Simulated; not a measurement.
# As on the O site in ZnO: how the atoms around it move

As on the O site in ZnO, a crystal with space group P6₃mc: neutral, in a supercell of 72 atoms whose total spin moment was set to 1 μB. The atoms were relaxed with r²SCAN.

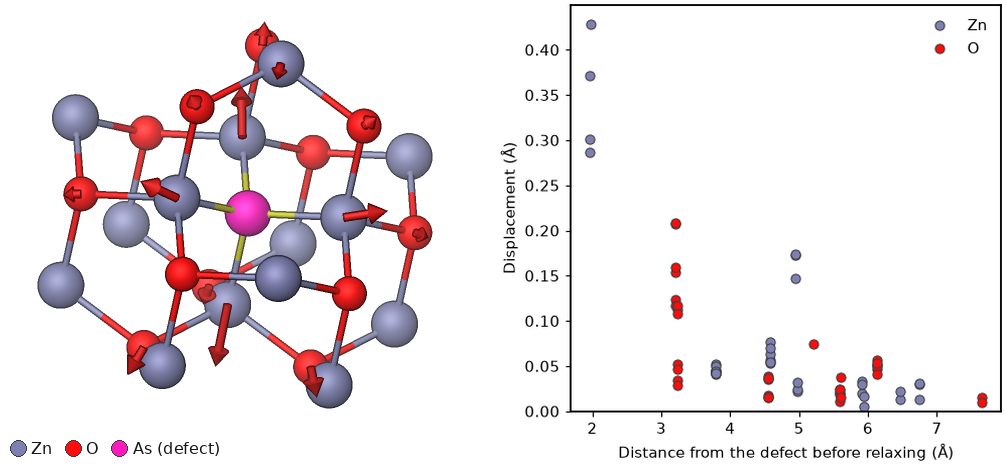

Left: the surroundings of the defect before relaxing, with arrows 3 times as long as the displacements. Right: how far each other atom moves.

The nearest neighbours of the As atom are four Zn. Their distance from it grows from 1.97 to 2.31 Å on average. As itself leaves the site's centre by 0.10 Å. The largest displacement of another atom is 0.43 Å; beyond 4.9 Å, half the shortest distance between a defect and its periodic image, no atom moves by more than 0.18 Å.

The run (relaxation of atoms, r2SCAN, spin-polarised, Zn36AsO35, 72 atoms, k-mesh 1×1×1, cutoff 500 eV) took 14 min on 4 threads of Arm Neoverse V1, shared host.
